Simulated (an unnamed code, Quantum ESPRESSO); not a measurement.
**CaS (Oldhamite): the LO frequency by hand**

Wanted: the LO mode of CaS (Oldhamite) from the TO mode and the field response.

Main program and level: Quantum ESPRESSO 8.0 development, patched; DFT LDA, scalar-relativistic, plane waves, PseudoDojo norm-conserving pseudopotentials.

The database entry behind the starting cell differs from later determinations by our own check (0.1 to 0.3 % short, probably kX units), so it need not match the best structure at ambient conditions.

### 1. The relaxed structure

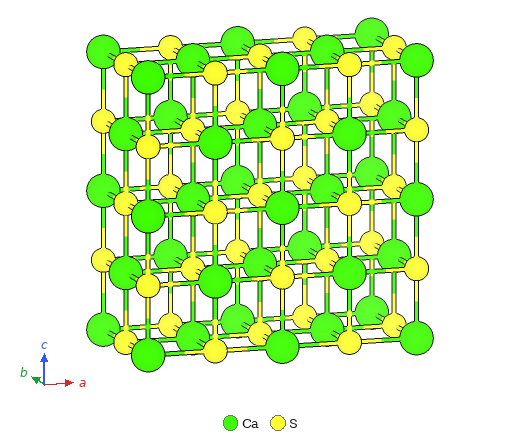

The cell as given, slightly off an axis (calcium green, sulfur yellow). 2×1×2 cells are drawn. This picture shows the conventional cell, with its axes. Some periodic images of atoms are drawn too.

As a file:

```
Ca S
1.0
    -2.78110    0.00000    2.78110
     0.00000    2.78110    2.78110
    -2.78110    2.78110    0.00000
Ca S
1 1
Direct
  0.00000 0.00000 0.00000
  0.50000 0.50000 0.50000
```

This is the cell after its relaxation at this level of theory, not the database cell from which that began.

### 2. What the response run gave

A linear-response run on the relaxed cell, with the response to an electric field; only its zone-centre results are used. Cutoff 72 Ry, k mesh 8×8×8.

What it wrote:

```text
[banners, grids, parts of the stress and lines that vanish by symmetry left out]
Program PHONON v.8.0dev
     Dynamical matrices for q-points given in input
     (   1q-points):
[...]
Exchange-correlation= PW
                           (   1   4   0   0   0   0   0)
[...]
kinetic-energy cut-off    =      72.0000  Ry
     charge density cut-off    =     288.0000  Ry
     convergence threshold     =      1.0E-18
[...]
Exchange-correlation= PW
                           (   1   4   0   0   0   0   0)
[...]
q = (   0.0000000   0.0000000   0.0000000 )
     49 Sym.Ops. (with q -> -q+G )
     G cutoff =  805.9792  (  23973 G-vectors)     FFT grid: ( 45, 45, 45)
     number of k points=    29
[...]
Mode symmetry, O_h (m-3m)  point group:
[...]
Dielectric constant
[...]
End of electric fields calculation
          Dielectric constant in cartesian axis
          (       5.423024765       0.000000000      -0.000000000 )
          (       0.000000000       5.423024765       0.000000000 )
          (       0.000000000      -0.000000000       5.423024765 )
          Effective charges (d Force / dE) in cartesian axis without acoustic sum rule applied (asr)
           atom    1  Ca    Mean Z*:        2.35719
      Ex  (        2.35719        0.00000        0.00000 )
      Ey  (        0.00000        2.35719       -0.00000 )
      Ez  (        0.00000        0.00000        2.35719 )
           atom    2  S     Mean Z*:       -2.36036
      Ex  (       -2.36036       -0.00000       -0.00000 )
      Ey  (       -0.00000       -2.36036        0.00000 )
      Ez  (       -0.00000        0.00000       -2.36036 )
          Effective charges Sum: Mean:       -0.00317
[...]
Effective charges (d Force / dE) in cartesian axis with asr applied:
           atom    1  Ca    Mean Z*:        2.35878
[...]
atom    2  S     Mean Z*:       -2.35878
[...]
Dielectric constant from finite-differences
          (       5.423184748      -0.000000000      -0.000000000 )
          (      -0.000000000       5.423184748      -0.000000000 )
          (       0.000000000      -0.000000000       5.423184748 )
[...]
(      -0.000000000      -0.000000000      -0.000000000 )
          (       0.000000000      -0.000000000       0.000000000 )
          (      -0.000000000       0.000000000      -0.000000000 )
          (      -0.000000000      -0.000000000      -0.000000000 )
          (      -0.000000000      -0.000000000      -0.000000000 )
          (       0.000000000       0.000000000      -0.000000000 )
          (       0.000000000       0.000000000      -0.000000000 )
          (       0.000000000       0.000000000      -0.000000000 )
[...]
(      -0.000000000      -0.000000000      -0.000000000 )
          (      -0.000000000      -0.000000000      -0.000000000 )
          (       0.000000000       0.000000000       0.000000000 )
          (       0.000000000       0.000000000       0.000000000 )
          (       0.000000000       0.000000000       0.000000000 )
[...]
Representation #   1 modes #   1   2   3
[...]
End of self-consistent calculation
     Convergence has been achieved
     Representation #   2 modes #   4   5   6
[...]
End of self-consistent calculation
     Convergence has been achieved
[...]
Dielectric constant in cartesian axis
          (       5.423024765       0.000000000      -0.000000000 )
          (       0.000000000       5.423024765       0.000000000 )
          (       0.000000000      -0.000000000       5.423024765 )
          Effective charges (d Force / dE) in cartesian axis without acoustic sum rule applied (asr)
           atom    1  Ca    Mean Z*:        2.35719
      Ex  (        2.35719        0.00000        0.00000 )
      Ey  (        0.00000        2.35719       -0.00000 )
      Ez  (        0.00000        0.00000        2.35719 )
           atom    2  S     Mean Z*:       -2.36036
      Ex  (       -2.36036       -0.00000       -0.00000 )
      Ey  (       -0.00000       -2.36036        0.00000 )
      Ez  (       -0.00000        0.00000       -2.36036 )
          Effective charges Sum: Mean:       -0.00317
[...]
Effective charges (d Force / dE) in cartesian axis with asr applied:
           atom    1  Ca    Mean Z*:        2.35878
[...]
atom    2  S     Mean Z*:       -2.35878
[...]
q = (    0.000000000   0.000000000   0.000000000 )
[...]
freq (    1) =      -0.033800 [THz] =      -1.127436 [cm-1]
     freq (    2) =      -0.033800 [THz] =      -1.127436 [cm-1]
     freq (    3) =      -0.033800 [THz] =      -1.127436 [cm-1]
     freq (    4) =       7.272395 [THz] =     242.580987 [cm-1]
     freq (    5) =       7.272395 [THz] =     242.580987 [cm-1]
     freq (    6) =       7.272395 [THz] =     242.580987 [cm-1]
[...]
Mode symmetry, O_h (m-3m)  point group:
     freq (   1-   3) =         -1.1  [cm-1]   --> T_1u G_15  G_4- I
     freq (   4-   6) =        242.6  [cm-1]   --> T_1u G_15  G_4- I

   JOB DONE.
```

```csv
quantity,value
cell volume Ω (Å³),43.021
mass of Ca (u),40.078
mass of S (u),32.060
"Born charge of Ca, raw (e)",2.357
"Born charge of S, raw (e)",-2.360
ε∞,5.423
ω(TO) after the sum rule (cm⁻¹),242.6
```

### 3. The calculation

The charges must sum to zero over the cell; taking off their mean, -0.002 e, leaves Z* = 2.359 e on Ca. In the polar mode Ca moves against S, so the reduced mass is μ = 40.08 × 32.06 / 72.14 = 17.812 u.

A longitudinal wave builds up a field that adds to the restoring force: ω(LO)² = ω(TO)² + 4π Z*² / (μ Ω ε∞), in Hartree atomic units. With μ = 32469 electron masses and Ω = 290.32 bohr³ the second term is 1.3678e-06 Ha², or 65884 cm⁻² (1 Ha = 219474.6 cm⁻¹).

So ω(LO) = √(58845 + 65884) = 353.2 cm⁻¹, and by the Lyddane-Sachs-Teller relation ε₀ = ε∞ (ω(LO)/ω(TO))² = 11.49.

### 4. Check against the program

The analysis program adds the same non-analytic term to the full matrix, here for q along (1 0 0).

What it wrote:

```text
[banner, memory and clock lines left out]
Program DYNMAT v.8.0dev

     Reading Dynamical Matrix from file g.dyn
     ...Force constants read
     ...epsilon and Z* read
     ...Raman cross sections read

     Polarizability (A^3 units)
     multiply by 0.404148 for Clausius-Mossotti correction (not under assume_isolated = 'mt')
        15.142218    0.000000    0.000000
         0.000000   15.142218   -0.000000
        -0.000000    0.000000   15.142218

     IR activities are in (D/A)^2/amu units

# mode   [cm-1]    [THz]      IR
    1     -0.00   -0.0000    0.0000
    2     -0.00   -0.0000    0.0000
    3      0.00    0.0000    0.0000
    4    242.58    7.2725    7.2067
    5    242.58    7.2725    7.2067
    6    353.17   10.5878    7.2067
```

ε₀ comes from the program's run without a direction of q.

```csv
quantity,by hand,program
ω(LO) (cm⁻¹),353.2,353.2
ε₀,11.49,11.49
```

### 5. What came out

| Item | Value |
| --- | --- |
| TO mode | 242.6 cm⁻¹ |
| LO mode | 353.2 cm⁻¹ |
| static dielectric constant | 11.49 |

What this shows: The LO mode of CaS (Oldhamite) lies at 353 cm⁻¹, 111 cm⁻¹ above the TO mode; the formula meets the program within 0.1 cm⁻¹, as it must for a cubic crystal with one polar mode. ω(LO)² − ω(TO)² goes with Z*²/ε∞: an error of 5 % in ε∞ would move the LO mode by 4.5 cm⁻¹, and semilocal functionals tend to overestimate ε∞. These are harmonic values at zero temperature, at the volume of this functional, for the structure held cubic; stability elsewhere in the zone is no part of this calculation.

Measured cost of this study's runs, whether or not they are used above (LDA, CaS, 2 atoms, k-mesh 8×8×8, cutoff 72 Ry), on shared hosts:

| program | run | hardware | runs | wall time |
| --- | --- | --- | --- | --- |
| Quantum ESPRESSO's pw.x | SCF | 2 MPI ranks of Intel Xeon Platinum 8488C (Sapphire Rapids) | 1 | 12 s |
| Quantum ESPRESSO's ph.x | phonons by linear response | 2 MPI ranks of Intel Xeon Platinum 8488C (Sapphire Rapids) | 1 | 9.4 min |
| Quantum ESPRESSO's dynmat.x | zone-centre modes, IR and Raman | 1 thread of Intel Xeon Platinum 8488C (Sapphire Rapids) | 2 | 0.59 to 0.62 s each |

Each time is that of one step. Some steps read the files of earlier runs, which need not all be listed here.

[Host names and launcher messages were left out of these logs when they were recorded.]

[Logs are printed without paths, hosts, clocks, repeated set-up lines and the standing remarks that a program may print on its own settings, such as how far it seeks lower states.]

[Hosts, paths, dates, database ids (printed as entryN), source tags and the programs' standing remarks are cut or masked in the printed files.]
